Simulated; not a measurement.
# HfC: a listed cell, distorted in several ways

Aim: see how energy, forces, stress and gap of HfC answer to moves of single atoms, swapped elements, distortions that keep the symmetry. Nothing is relaxed unless a step says so.

Method: DFT PBE, scalar-relativistic, plane waves, PAW.

2 further runs of the same task are left out: 1 that didn't finish, 1 set aside as unsound or not needed.

**1. The structure to begin with**

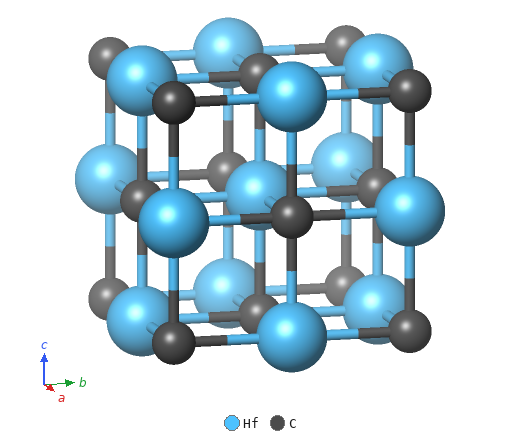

Start, viewed slightly off an axis; hafnium blue, carbon dark grey. Atoms on the faces are drawn again on the opposite ones. The cell drawn here is the conventional one.

As a file:

```
Hf C
1.0
     0.00000    2.32500    2.32500
     2.32500    0.00000    2.32500
     2.32500    2.32500    0.00000
Hf C
1 1
Direct
  0.50000 0.50000 0.50000
  0.00000 0.00000 0.00000
```

The structure comes from the Crystallography Open Database.

**2. A distortion that keeps the symmetry**

What differs from the listed cell: strain xx, yy, zz, yz, xz, xy = +4.8, +4.8, +4.8, +0.0, +0.0, +0.0 %.

input.yaml

```yaml
crystal:
  lattice:
    - [0.0, 2.43629775, 2.43629775]
    - [2.43629775, 0.0, 2.43629775]
    - [2.43629775, 2.43629775, 0.0]
  atoms:
    - { symbol: Hf, position: [0.5, 0.5, 0.5] }
    - { symbol: C, position: [0.0, 0.0, 0.0] }
basis:
  ecutwfc: 420
kpoints:
  mp_grid: { grid: [16, 16, 16] }
hamiltonian:
  xc: pbe
scf:
  occupations: { method: gaussian, width: 0.1 }
output:
  forces: true
  stress: true
  eigenvalues: true
```

The run is started by

```console
dft run input.yaml --threads 1 --pin off --max-ram 1331MiB --backend cpu --events-out ev --progress --plain --runs-dir out
```

The program printed, cut to the lines that bear on the results:

```text
Warning: RAYON_NUM_THREADS=1 ignored (pool sized by the plan → 1); use --threads N
[...]
Pseudopotentials: kind: paw
Pseudopotential: Hf, paw, valence charge 26, recommended cutoff 420 eV (normal), Hf.paw
Pseudopotential: C, paw, valence charge 4, recommended cutoff 420 eV (normal), C.paw
Functional definition: PBE
[...]
Crystal: 2 atoms, lattice volume = 28.922 Å³
Basis set: ecut = 420 eV, 537 PW (Γ), exchange–correlation on 48×48×48 points (8 copies of the dense FFT grid, shifted against one another)
Bands: 19, of which v1, the nominal top of the filled ones, is band 15 counted from 1 (14 counted from 0)
Symmetry: 48 space group operations
Space group: Fm-3m (ITA 225), of the structure as read, at distance tolerance 3.1e-5 Å
k-points: 145 of 4096
[...]
SCF iter   1: F=—  HF=-15973.816471 eV  |F-HF|=—  |Δ(HF+E_count)|=         —  Δρ=2.12e-3  dr2=1.24e-3  ethr=1.77e-3  ⟨swp⟩=3.7  Hψ=10620  notcnv=0
[...]
SCF iter   6: F=-15973.816547 eV  HF=-15973.816547 eV  |F-HF|=3.30e-9  |Δ(HF+E_count)|=   1.34e-8  Δρ=5.12e-6  dr2=6.69e-9  ethr=3.33e-10  ⟨swp⟩=4.3  Hψ=10056  notcnv=0
[...]
SCF converged after 6 iterations
Free energy (F): -15973.816547 eV
[...]
E sigma→0 (E₀):  -15973.815687 eV
Entropy (-TS):   -0.001720 eV (-0.860 meV/atom)
Fermi energy:    17.252400 eV
[...]
--- Forces (eV/Å), atoms counted from 1 ---
  atom   1  Hf     0.00000000    -0.00000000    -0.00000000
  atom   2  C     -0.00000000     0.00000000     0.00000000
[...]
--- Stress (GPa, compression-positive) ---
      -24.687965      -0.000000      -0.000000
       -0.000000     -24.687965       0.000000
       -0.000000      -0.000000     -24.687965
  P = ⅓ Tr σ = -24.6880 GPa (-246.880 kbar)
--- Band table (eV; the first three rows and the last of 145) ---
  k-point 0: bands = ["-44.4766", "-12.9436", "-12.9436", "-12.9436", "5.5361", "5.5564", "5.5564", "5.5564", "5.5977", "5.5977", "5.5977", "5.6257", "18.1975", "18.1975", "18.1975", "18.5559", "18.5559", "18.5559", "20.1954"]
[...]
```

Run time: 11 s. Hardware: 1 thread of an x86-64 CPU, shared host; peak memory 0.38 GiB.

**3. One atom moved**

The change: atom 2 (C) moved by 0.15 Å.

input.yaml

```yaml
crystal:
  lattice:
    - [0.0, 2.325, 2.325]
    - [2.325, 0.0, 2.325]
    - [2.325, 2.325, 0.0]
  atoms:
    - { symbol: Hf, position: [0.5, 0.5, 0.5] }
    - { symbol: C, position: [0.0322580645, 0.0322580645, -0.0322580645] }
basis:
  ecutwfc: 420
kpoints:
  mp_grid: { grid: [14, 14, 14] }
hamiltonian:
  xc: pbe
scf:
  occupations: { method: gaussian, width: 0.1 }
output:
  forces: true
  stress: true
  eigenvalues: true
  populations: true
```

The run is started by

```console
dft run input.yaml --threads 1 --pin off --max-ram 1331MiB --backend cpu --events-out ev --progress --plain --runs-dir out
```

The program printed, cut to the lines that bear on the results:

```text
Warning: RAYON_NUM_THREADS=1 ignored (pool sized by the plan → 1); use --threads N
[...]
[... 4 set-up lines as earlier in the session ...]
[...]
Crystal: 2 atoms, lattice volume = 25.136 Å³
Basis set: ecut = 420 eV, 531 PW (Γ), exchange–correlation on 48×48×48 points (8 copies of the dense FFT grid, shifted against one another)
Bands: 19, of which v1, the nominal top of the filled ones, is band 15 counted from 1 (14 counted from 0)
Symmetry: 8 space group operations
Space group: I4mm (ITA 107), of the structure as read, at distance tolerance 2.9e-5 Å
k-points: 244 of 2744 (time reversal used)
[...]
SCF converged after 7 iterations
Free energy (F): -15974.057987 eV
[...]
E sigma→0 (E₀):  -15974.057532 eV
Entropy (-TS):   -0.000910 eV (-0.455 meV/atom)
Fermi energy:    20.180424 eV
[...]
--- Forces (eV/Å), atoms counted from 1 ---
  atom   1  Hf     0.00000000     0.00000000     1.16055522
  atom   2  C     -0.00000000     0.00000000    -1.16054273
[...]
--- Stress (GPa, compression-positive) ---
       -0.058939       0.000000       0.000000
        0.000000      -0.058939       0.000000
        0.000000       0.000000       6.823993
  P = ⅓ Tr σ = 2.2354 GPa (22.354 kbar)
--- Band table (eV; the first three rows and the last of 244) ---
  k-point 0: bands = ["-40.9974", "-9.4592", "-9.4592", "-9.4586", "7.8031", "9.0423", "9.0489", "9.0489", "9.0637", "9.1315", "9.1315", "9.1321", "20.4110", "20.4110", "20.6884", "21.4895", "22.3235", "22.3235", "23.4938"]
[...]
--- Löwdin populations: 2 sites ---
  site symbol       q [e]
     0     Hf     25.2354
     1      C      4.7253
  spilling = 0.001310 (of n_electrons = 30.000000)
```

It took 38 s on 1 thread of an x86-64 CPU, shared host; peak memory 0.43 GiB.

Site by site:

```csv
atom,Löwdin electrons
Hf1,25.24
C2,4.73
```

**4. Variant: mp_grid.grid [11, 11, 11], hubbard.sites [{species: Hf, l: d, u_eff: 1.0}], hubbard.double_counting fll, dr2_threshold 1.0e-09**

Changes to input.yaml since step 3:

```diff
@@ -11,11 +11,12 @@
 kpoints:
-  mp_grid: { grid: [14, 14, 14] }
+  mp_grid: { grid: [11, 11, 11] }
 hamiltonian:
   xc: pbe
+  hubbard: { sites: [{ species: Hf, l: d, u_eff: 1.0 }], double_counting: fll }
 scf:
   occupations: { method: gaussian, width: 0.1 }
+  convergence: { dr2_threshold: 1.0e-09 }
 output:
   forces: true
+  eigenvalues: true
   stress: true
-  eigenvalues: true
-  populations: true
```

The run is started by

```console
dft run input.yaml --threads 1 --pin off --max-ram 1331MiB --backend cpu --events-out ev --progress --plain --runs-dir out
```

The program printed, cut to the lines that bear on the results:

```text
Warning: output.stress: scf.convergence.dr2_threshold = 1e-9 eV is looser than the 2e-10 eV advised for a printed stress (1e-10 eV for each atom of the cell: 2). What an SCF threshold leaves in a stress goes as its square root, and in the free energy as the threshold itself, and one [...]
Warning: RAYON_NUM_THREADS=1 ignored (pool sized by the plan → 1); use --threads N
Hf: projections on atomic orbitals take those of the free atom [Kr 4d10] 4f14 5s2 5p6 5d2 6s2, of charge +0.00 (hamiltonian.pseudopotentials.projection_atoms); the dataset's partial waves leave at most 4.9e-5 of an orbital's norm unspanned inside its sphere
C: projections on atomic orbitals take those of the free atom [He] 2s2 2p2, of charge +0.00 (hamiltonian.pseudopotentials.projection_atoms); the dataset's partial waves leave at most 3.7e-9 of an orbital's norm unspanned inside its sphere
[...]
[... 2 set-up lines as earlier in the session ...]
[...]
k-points: 126 of 1331 (time reversal used)
[...]
SCF iter   1: F=—  HF=-15973.857790 eV  |F-HF|=—  |Δ(HF+E_count)|=         —  Δρ=1.04e-1  dr2=3.78e0  ethr=3.10e-3  ⟨swp⟩=4.6  Hψ=9682  notcnv=0
[...]
SCF iter  10: F=-15973.056863 eV  HF=-15973.056863 eV  |F-HF|=2.18e-11  |Δ(HF+E_count)|=   2.75e-9  Δρ=4.65e-7  dr2=3.45e-11  ethr=3.33e-12  ⟨swp⟩=5.8  Hψ=10738  notcnv=0
[...]
SCF converged after 10 iterations
Free energy (F): -15973.056863 eV
[...]
E sigma→0 (E₀):  -15973.056431 eV
Entropy (-TS):   -0.000865 eV (-0.432 meV/atom)
Fermi energy:    20.385957 eV
[...]
--- Forces (eV/Å), atoms counted from 1 ---
  atom   1  Hf     0.00000000     0.00000000     1.14897825
  atom   2  C     -0.00000000     0.00000000    -1.14897456
[...]
--- Stress (GPa, compression-positive) ---
        1.583636       0.000000       0.000000
        0.000000       1.583636       0.000000
        0.000000       0.000000       8.216698
  P = ⅓ Tr σ = 3.7947 GPa (37.947 kbar)
--- Band table (eV; the first three rows and the last of 126) ---
  k-point 0: bands = ["-41.0663", "-9.5218", "-9.5218", "-9.5207", "7.8561", "8.9759", "8.9855", "8.9855", "9.0012", "9.0659", "9.0659", "9.0666", "20.5613", "20.5613", "20.7858", "21.7303", "22.4983", "22.4983", "23.6199"]
[...]
Occupation matrices written to <dir>
```

It took 27 s on 1 thread of an x86-64 CPU, shared host; peak memory 0.39 GiB.

| run | ending | energy change | pressure (GPa) | gap (eV) | force (eV/Å) | cycles | time |
| --- | --- | --- | --- | --- | --- | --- | --- |
| step 3 | converged | 0 | 2.2 | 0.00 | 1.16 | 7 | 38 s |
| variant | converged | +500.6 meV/atom (U changed: no physical gain or loss) | 3.8 | 0.00 | 1.15 | 10 | 27 s |

Changing the k-point mesh, Hubbard U and convergence setting moves the energy by +500.6 meV/atom, and the pressure goes from 2.2 to 3.8 GPa. The U term adds an energy of its own, so the shift says nothing about which run is better.

**5. Forces of step 3**

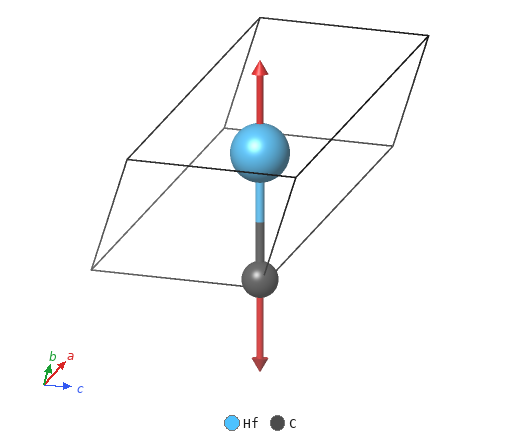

The distorted cell with the forces as red arrows; the longest stands for 1.16 eV/Å.

**6. Substitution of an element, cell strained: Hf → Au, first probe**

The change: Au takes all sites of Hf, and lengths are scaled by 0.907 as a first guess of the size; strain xx, yy, zz, yz, xz, xy = +4.3, +4.3, +4.3, +0.0, +0.0, +0.0 %.

input.yaml

```yaml
crystal:
  lattice:
    - [0.0, 2.1980583347, 2.1980583347]
    - [2.1980583347, 0.0, 2.1980583347]
    - [2.1980583347, 2.1980583347, 0.0]
  atoms:
    - { symbol: Au, position: [0.5, 0.5, 0.5] }
    - { symbol: C, position: [0.0, 0.0, 0.0] }
basis:
  ecutwfc: 420
kpoints:
  mp_grid: { grid: [8, 8, 8] }
hamiltonian:
  xc: pbe
scf:
  occupations: { method: gaussian, width: 0.1 }
output:
  forces: true
  stress: true
  eigenvalues: true
```

The run is started by

```console
dft run input.yaml --threads 1 --pin off --max-ram 1331MiB --backend cpu --events-out ev --progress --plain --runs-dir out
```

The program printed, cut to the lines that bear on the results:

```text
[...]
SCF converged after 6 iterations
Free energy (F): -13395.705496 eV
[...]
E sigma→0 (E₀):  -13395.699848 eV
Entropy (-TS):   -0.011295 eV (-5.648 meV/atom)
Fermi energy:    21.321558 eV
[...]
--- Forces (eV/Å), atoms counted from 1 ---
  atom   1  Au     0.00000000    -0.00000000    -0.00000000
  atom   2  C     -0.00000000    -0.00000000    -0.00000000
[...]
--- Stress (GPa, compression-positive) ---
       40.313945      -0.000000       0.000000
        0.000000      40.313945       0.000000
       -0.000000      -0.000000      40.313945
  P = ⅓ Tr σ = 40.3139 GPa (403.139 kbar)
--- Band table (eV; the first three rows and the last of 29) ---
  k-point 0: bands = ["-85.8639", "-37.2575", "-37.2575", "-37.2575", "5.6283", "15.0382", "15.0382", "15.0382", "15.6824", "15.6824", "20.8811", "20.8811", "20.8811", "27.2226", "33.1623", "40.5521"]
[...]
```

Wall time 3 s (1 thread of an x86-64 CPU, shared host); peak memory 0.3 GiB.

(Part 1 of 2 ends here.)
